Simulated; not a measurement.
# Run report: GeSiH₃ClF₂, molecular dynamics (part 1 of 2)

System: GeSiH₃ClF₂, SMILES F[Si](F)(Cl)[GeH3].
Method: RKS BLYP/def2-SVP.

The geometry comes from this level: PBE0-D4/def2-TZVP. Figures and captions count atoms from 1; the log counts them from 0 in places.

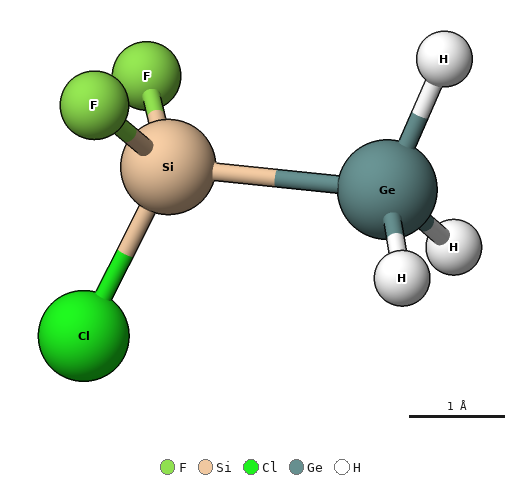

Fig. 1: The structure as given in the input (ball-and-stick view, seen at a tilt). Sticks mark near contacts. Bond lengths as drawn: Cl–Si 2.03 Å, F–Si 1.58 Å, Ge–H 1.53 Å and Ge–Si 2.37 Å.

## The input
```yaml
crystal:
  periodic: [false, false, false]
  atoms:
    - {symbol: F, position_ang: [-0.026593, -1.851410, 1.319135]}
    - {symbol: Si, position_ang: [0.514550, -1.016965, 0.085393]}
    - {symbol: F, position_ang: [2.082760, -0.895820, 0.278470]}
    - {symbol: Cl, position_ang: [0.183046, -2.113962, -1.593860]}
    - {symbol: Ge, position_ang: [-0.503058, 1.118370, -0.016548]}
    - {symbol: H, position_ang: [-0.202206, 1.891981, 1.273037]}
    - {symbol: H, position_ang: [0.060361, 1.875164, -1.224776]}
    - {symbol: H, position_ang: [-2.016661, 0.935540, -0.176550]}
basis:
  gaussian: {orbitals: def2-SVP}
hamiltonian: {xc: {name: BLYP}}
md: {timestep: 0.5 fs, n_steps: 20, ensemble: nvt_nose_hoover, temperature: 1500, initial_velocities: maxwell_boltzmann, seed: 445}
```

Launched with:
```bash
dft run in.yaml --threads 4 --pin off --events-out ev --progress --plain --max-ram 10444MiB
```

## Output
```
Functional definition: BLYP
  name "BLYP"
  cite "Becke, Phys. Rev. A 38, 3098 (1988) doi:10.1103/PhysRevA.38.3098"
  cite "Lee, Yang & Parr, Phys. Rev. B 37, 785 (1988) doi:10.1103/PhysRevB.37.785"
  parameter beta = 0.0042
  parameter a = 0.04918
  parameter b = 0.132
  parameter c = 0.2533
  parameter d = 0.349
  exchange = b88_x(beta = beta)
  correlation = lyp_c(a = a, b = b, c = c, d = d)
1212 factors; their error is unknown
mean field evaluation 1: about -82384.5838 eV, gradient 5.1e1 eV
mean field evaluation 2: about -82373.8389 eV, gradient 1.0e2 eV
mean field evaluation 4: about -82388.4286 eV, gradient 2.5e0 eV
mean field evaluation 8: about -82388.4406 eV, gradient 4.0e-2 eV
mean field evaluation 16: about -82388.3499 eV, gradient 2.2e-5 eV
mean field -82388.34985305 eV, -3027.7160122702 hartree, gradient 2.2e-5 eV, S^2 0.000000; 0 other end points of the search recorded, 0 dependent functions left out
the calculation of the forces begins
reference -82388.35019466 eV, -3027.7160248242 hartree; 42, 42 occupied and 69, 69 virtual orbitals, 1212 factors
md step     0: t =     0.00 fs  T =  1500.0 K  F+E_penalty+E_count = -82388.34985305 eV  E_kin = 1.163340 eV  conserved = -82387.18651306 eV  (26 SCF iters)
these checks for a lower state are left out or cut short: starts, cluster_reference, orbital_swaps, neighbouring_geometries, increment
1212 factors; their error is unknown
mean field -82388.33263513 eV, -3027.7153795234 hartree, gradient 9.0e-5 eV, S^2 0.000000; 0 other end points of the search recorded, 0 dependent functions left out
[... from here on the field's lines of each further geometry are left out, up to the last ...]
md step     1: t =     0.50 fs  T =  1478.2 K  F+E_penalty+E_count = -82388.33263513 eV  E_kin = 1.146425 eV  conserved = -82387.18621003 eV  (25 SCF iters)
md step     2: t =     1.00 fs  T =  1430.1 K  F+E_penalty+E_count = -82388.29496192 eV  E_kin = 1.109140 eV  conserved = -82387.18582275 eV  (25 SCF iters)
md step     3: t =     1.50 fs  T =  1362.5 K  F+E_penalty+E_count = -82388.24210588 eV  E_kin = 1.056672 eV  conserved = -82387.18543842 eV  (24 SCF iters)
md step     4: t =     2.00 fs  T =  1282.3 K  F+E_penalty+E_count = -82388.17959259 eV  E_kin = 0.994501 eV  conserved = -82387.18510397 eV  (25 SCF iters)
md step     5: t =     2.50 fs  T =  1196.0 K  F+E_penalty+E_count = -82388.11240561 eV  E_kin = 0.927596 eV  conserved = -82387.18483714 eV  (25 SCF iters)
md step     6: t =     3.00 fs  T =  1109.0 K  F+E_penalty+E_count = -82388.04465611 eV  E_kin = 0.860072 eV  conserved = -82387.18463412 eV  (25 SCF iters)
md step     7: t =     3.50 fs  T =  1025.3 K  F+E_penalty+E_count = -82387.97957688 eV  E_kin = 0.795177 eV  conserved = -82387.18448203 eV  (25 SCF iters)
md step     8: t =     4.00 fs  T =   948.2 K  F+E_penalty+E_count = -82387.91966825 eV  E_kin = 0.735424 eV  conserved = -82387.18436704 eV  (25 SCF iters)
md step     9: t =     4.50 fs  T =   880.4 K  F+E_penalty+E_count = -82387.86687301 eV  E_kin = 0.682769 eV  conserved = -82387.18427818 eV  (27 SCF iters)
md step    10: t =     5.00 fs  T =   823.6 K  F+E_penalty+E_count = -82387.82271208 eV  E_kin = 0.638737 eV  conserved = -82387.18421146 eV  (27 SCF iters)
md step    11: t =     5.50 fs  T =   779.4 K  F+E_penalty+E_count = -82387.78834248 eV  E_kin = 0.604484 eV  conserved = -82387.18416675 eV  (27 SCF iters)
md step    12: t =     6.00 fs  T =   748.9 K  F+E_penalty+E_count = -82387.76454582 eV  E_kin = 0.580787 eV  conserved = -82387.18414923 eV  (27 SCF iters)
md step    13: t =     6.50 fs  T =   732.3 K  F+E_penalty+E_count = -82387.75164927 eV  E_kin = 0.567967 eV  conserved = -82387.18416738 eV  (27 SCF iters)
md step    14: t =     7.00 fs  T =   729.5 K  F+E_penalty+E_count = -82387.74940275 eV  E_kin = 0.565764 eV  conserved = -82387.18423209 eV  (27 SCF iters)
md step    15: t =     7.50 fs  T =   739.1 K  F+E_penalty+E_count = -82387.75683138 eV  E_kin = 0.573196 eV  conserved = -82387.18435187 eV  (27 SCF iters)
md step    16: t =     8.00 fs  T =   758.7 K  F+E_penalty+E_count = -82387.77210358 eV  E_kin = 0.588425 eV  conserved = -82387.18453539 eV  (27 SCF iters)
md step    17: t =     8.50 fs  T =   784.8 K  F+E_penalty+E_count = -82387.79243751 eV  E_kin = 0.608669 eV  conserved = -82387.18478401 eV  (27 SCF iters)
md step    18: t =     9.00 fs  T =   812.6 K  F+E_penalty+E_count = -82387.81411543 eV  E_kin = 0.630223 eV  conserved = -82387.18508801 eV  (28 SCF iters)
md step    19: t =     9.50 fs  T =   836.4 K  F+E_penalty+E_count = -82387.83267472 eV  E_kin = 0.648651 eV  conserved = -82387.18541946 eV  (27 SCF iters)
the calculation of the forces begins
reference -82387.84371764 eV, -3027.6974121370 hartree; 42, 42 occupied and 69, 69 virtual orbitals, 1212 factors
1212 factors; their error is unknown
mean field evaluation 160: about -82387.9320 eV, gradient 6.2e-2 eV
mean field -82387.84337838 eV, -3027.6973996693 hartree, gradient 7.3e-6 eV, S^2 0.000000; 1 other end points of the search recorded, 0 dependent functions left out
the calculation of the forces begins
reference -82387.84371764 eV, -3027.6974121370 hartree; 42, 42 occupied and 69, 69 virtual orbitals, 1212 factors
md step    20: t =    10.00 fs  T =   850.1 K  F+E_penalty+E_count = -82387.84337838 eV  E_kin = 0.659266 eV  conserved = -82387.18572788 eV  (26 SCF iters)
```

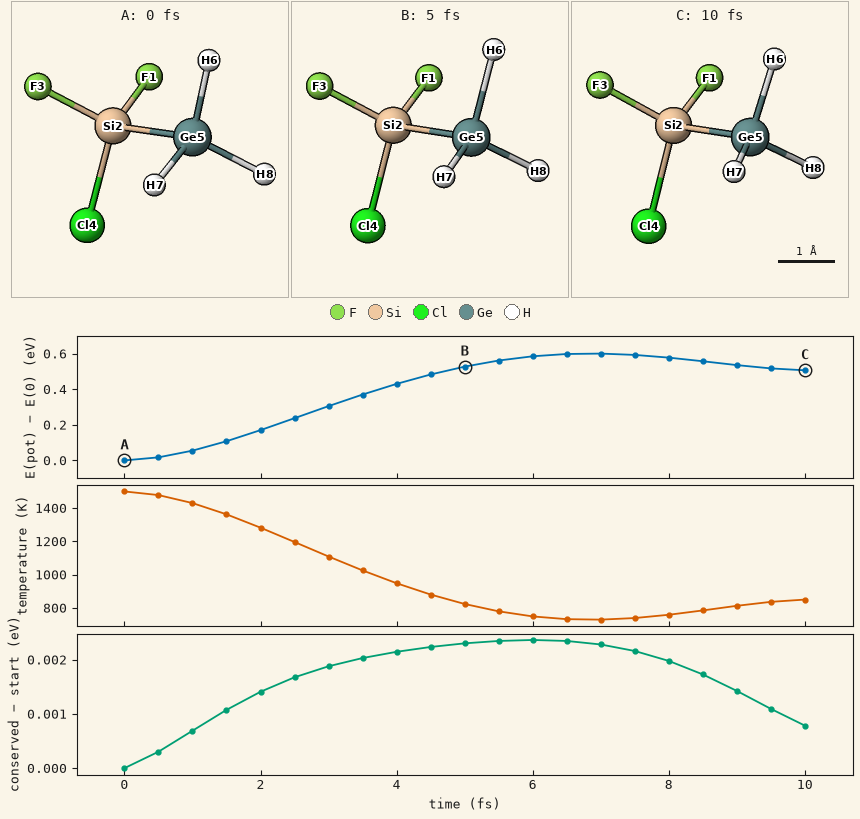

Fig. 2: Frames of the molecular dynamics (ball-and-stick, seen at a tilt) above the curves, on which the letters mark them. The trajectory kept here has 21 frames over 10 fs. The temperature starts at 1500 K, ranges from 729 to 1500 K and averages 781 K over the second half. The potential energy ends 0.506 eV above its first value. The conserved quantity stays within 0.0024 eV. After an unweighted best fit of the last frame on the first, the root-mean-square displacement is 0.26 Å, and H8 has moved furthest (0.50 Å).

```
Total energy: -82387.84371764 eV, -3027.6974121370 hartree
Atom 0 at    -0.048393    -1.861608     1.304709 Å, force    -0.724730    -0.876485     1.563403 eV/Å
Atom 1 at     0.501957    -1.011027     0.096067 Å, force     0.495954     0.975967    -1.633438 eV/Å
Atom 2 at     2.070703    -0.797724     0.303277 Å, force     1.431301    -0.227949     0.214619 eV/Å
Atom 3 at     0.149976    -2.117399    -1.598436 Å, force    -0.035650    -0.268898    -0.397867 eV/Å
Atom 4 at    -0.470839     1.097055    -0.027814 Å, force    -1.015824     0.609301     0.652382 eV/Å
Atom 5 at    -0.305406     1.855768     1.335039 Å, force    -0.123666    -0.345759     0.069686 eV/Å
Atom 6 at    -0.114739     2.340765    -0.958613 Å, force    -0.288293    -0.965796    -0.183459 eV/Å
Atom 7 at    -1.907828     0.340746    -0.025064 Å, force     0.260908     1.099620    -0.285326 eV/Å
Dipole moment:    -0.103953     0.251951    -0.100839 e Å
```

## Trajectory as extended XYZ (Å, eV, eV/Å), 21 frames, from step=0 to step=20
```
8
Properties=species:S:1:pos:R:3:forces:R:3 step=0 time_fs=0.0 energy=-82388.34985 temperature=1500.0
F    -0.0266   -1.8514    1.3191   -0.6414  -0.9017   1.4159
Si    0.5145   -1.0170    0.0854   -0.8262   0.9012  -0.8469
F     2.0828   -0.8958    0.2785    1.7729   0.1918   0.2244
Cl    0.1830   -2.1140   -1.5939   -0.1733  -0.4769  -0.7882
Ge   -0.5031    1.1184   -0.0165    0.0442  -0.0828   0.0132
H    -0.2022    1.8920    1.2730    0.0337   0.1840   0.2327
H     0.0604    1.8752   -1.2248    0.0825   0.1771  -0.2198
H    -2.0167    0.9355   -0.1766   -0.2923   0.0073  -0.0314
8
Properties=species:S:1:pos:R:3:forces:R:3 step=1 time_fs=0.5 energy=-82388.33263 temperature=1478.2
F    -0.0265   -1.8503    1.3159   -0.7168  -1.0071   1.5768
Si    0.5143   -1.0178    0.0874   -0.8016   1.0222  -1.0446
F     2.0796   -0.8910    0.2794    1.8815   0.1781   0.2375
Cl    0.1815   -2.1139   -1.5937   -0.1694  -0.4683  -0.7722
Ge   -0.5015    1.1170   -0.0176    0.1710   0.1598   0.5389
H    -0.1997    1.9089    1.3026   -0.0888  -0.1121  -0.2111
H     0.0540    1.9029   -1.2066    0.0820   0.1734  -0.2791
H    -2.0080    0.8956   -0.1664   -0.3579   0.0540  -0.0461
8
Properties=species:S:1:pos:R:3:forces:R:3 step=2 time_fs=1.0 energy=-82388.29496 temperature=1430.1
F    -0.0265   -1.8493    1.3128   -0.7894  -1.1073   1.7301
Si    0.5139   -1.0186    0.0893   -0.7662   1.1360  -1.2347
F     2.0767   -0.8862    0.2803    1.9773   0.1640   0.2491
Cl    0.1799   -2.1138   -1.5935   -0.1653  -0.4589  -0.7553
Ge   -0.4999    1.1157   -0.0186    0.2575   0.3689   0.9691
H    -0.1973    1.9256    1.3317   -0.1894  -0.3637  -0.5826
H     0.0479    1.9311   -1.1891    0.0709   0.1574  -0.3173
H    -2.0001    0.8558   -0.1564   -0.3953   0.1036  -0.0585
8
Properties=species:S:1:pos:R:3:forces:R:3 step=3 time_fs=1.5 energy=-82388.24211 temperature=1362.5
F    -0.0266   -1.8485    1.3100   -0.8581  -1.2008   1.8738
Si    0.5135   -1.0192    0.0911   -0.7211   1.2411  -1.4151
F     2.0741   -0.8813    0.2813    2.0597   0.1494   0.2592
Cl    0.1783   -2.1138   -1.5934   -0.1611  -0.4488  -0.7373
Ge   -0.4982    1.1144   -0.0196    0.3039   0.5458   1.3055
H    -0.1955    1.9414    1.3594   -0.2694  -0.5712  -0.8827
H     0.0419    1.9597   -1.1724    0.0493   0.1267  -0.3343
H    -1.9932    0.8163   -0.1465   -0.4033   0.1579  -0.0691
8
Properties=species:S:1:pos:R:3:forces:R:3 step=4 time_fs=2.0 energy=-82388.17959 temperature=1282.3
F    -0.0268   -1.8478    1.3074   -0.9217  -1.2863   2.0057
Si    0.5130   -1.0198    0.0928   -0.6672   1.3362  -1.5838
F     2.0717   -0.8764    0.2823    2.1279   0.1343   0.2678
Cl    0.1767   -2.1138   -1.5934   -0.1566  -0.4382  -0.7185
Ge   -0.4966    1.1131   -0.0206    0.3132   0.6943   1.5571
H    -0.1942    1.9559    1.3849   -0.3310  -0.7385  -1.1181
H     0.0360    1.9886   -1.1565    0.0184   0.0803  -0.3317
H    -1.9873    0.7771   -0.1368   -0.3830   0.2178  -0.0785
8
Properties=species:S:1:pos:R:3:forces:R:3 step=5 time_fs=2.5 energy=-82388.11241 temperature=1196.0
F    -0.0272   -1.8473    1.3050   -0.9791  -1.3621   2.1238
Si    0.5125   -1.0202    0.0943   -0.6057   1.4200  -1.7385
F     2.0696   -0.8716    0.2834    2.1816   0.1186   0.2749
Cl    0.1751   -2.1138   -1.5934   -0.1518  -0.4272  -0.6991
Ge   -0.4950    1.1118   -0.0215    0.2900   0.8190   1.7362
H    -0.1938    1.9686    1.4078   -0.3771  -0.8709  -1.2977
H     0.0302    2.0177   -1.1414   -0.0202   0.0183  -0.3121
H    -1.9823    0.7385   -0.1273   -0.3377   0.2843  -0.0876
```

The run behind this (8 atoms in its input) took 25 s of wall time on 4 threads of Arm Neoverse V1. The host was shared, and the program was a development build.
